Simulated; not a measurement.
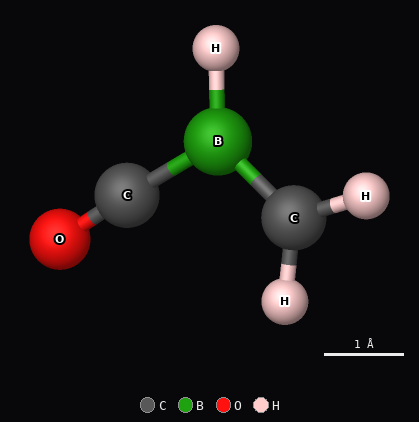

The structure as given in the input (ball-and-stick view, seen at a tilt).

**Run report: C₂H₃BO, single-point calculation**

The run: single-point calculation of C₂H₃BO. Method and program: RKS PBE0-D4/def2-TZVPP.

The geometry comes from this level: PBE0-D4/def2-TZVP.

**Input file**
```yaml
crystal:
  periodic: [false, false, false]
  atoms:
    - {symbol: C, position_ang: [-0.154990, 0.739647, -0.253935]}
    - {symbol: B, position_ang: [-0.235327, -0.020587, 0.970905]}
    - {symbol: C, position_ang: [0.759269, -1.143269, 0.935275]}
    - {symbol: O, position_ang: [1.523452, -1.977118, 0.866673]}
    - {symbol: H, position_ang: [-0.918363, 0.091809, 1.941175]}
    - {symbol: H, position_ang: [-0.788806, 1.602008, -0.442430]}
    - {symbol: H, position_ang: [0.529870, 0.515278, -1.066295]}
basis:
  gaussian: {orbitals: def2-TZVPP}
hamiltonian: {xc: pbe0, dispersion: d4}
output: {orbitals: {seedname: orbitals}}
```

Hardware: 2 threads of Arm Neoverse V1, 23 GiB of memory available, shared host.

Launch command:
```bash
dft run in.yaml --threads 2 --pin off --events-out ev --progress --plain --max-ram 4352MiB
```

**What the program printed**
```
Functional definition: PBE0
  name "PBE0"
  cite "Adamo & Barone, J. Chem. Phys. 110, 6158 (1999) doi:10.1063/1.478522"
  cite "Perdew, Burke & Ernzerhof, Phys. Rev. Lett. 77, 3865 (1996) doi:10.1103/PhysRevLett.77.3865"
  parent pbe
  parameter a = 0.25
  parameter kappa = 0.804
  parameter beta = 0.06672455060314922
  exchange = (1 - a)*pbe_x(kappa = kappa, mu = beta*pi^2/3) + a*exact_x
  correlation = pbe_c(beta = beta)
857 factors; their error is unknown
mean field evaluation 1: about -4833.6509 eV, gradient 5.5e1 eV
mean field evaluation 2: about -4813.4915 eV, gradient 9.4e1 eV
mean field evaluation 4: about -4840.6550 eV, gradient 1.3e1 eV
mean field evaluation 8: about -4840.9490 eV, gradient 5.0e-2 eV
mean field evaluation 16: about -4840.9563 eV, gradient 2.8e-5 eV
mean field -4840.95632405 eV, -177.9018635907 hartree, gradient 2.8e-5 eV, S^2 0.000000; 0 other end points of the search recorded, 0 dependent functions left out
reference -4840.95635065 eV, -177.9018645684 hartree; 14, 14 occupied and 152, 152 virtual orbitals, 857 factors
Total energy: -4841.03879814 eV, -177.9048944577 hartree
```

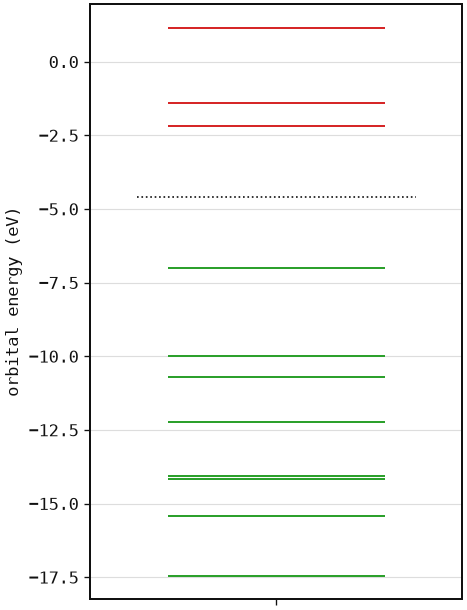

Orbital energies near the frontier; the dotted line parts filled from empty levels, and levels within 0.02 eV of each other stand side by side. Highest filled −7.00 eV, lowest empty −2.18 eV, 4.82 eV apart.

**Results in brief**

| quantity | value |
| --- | --- |
| outcome | converged |
| total energy | −4841.0388 eV |
| mean-field energy | −4840.9564 eV |
| dispersion energy | −0.0824 eV |
| SCF solution under orbital rotations | stable |
| HOMO | −7.00 eV |
| LUMO | −2.18 eV |
| wall time | 1.7 s (CPU time 3.2 s) |
| peak memory | 0.26 GiB |
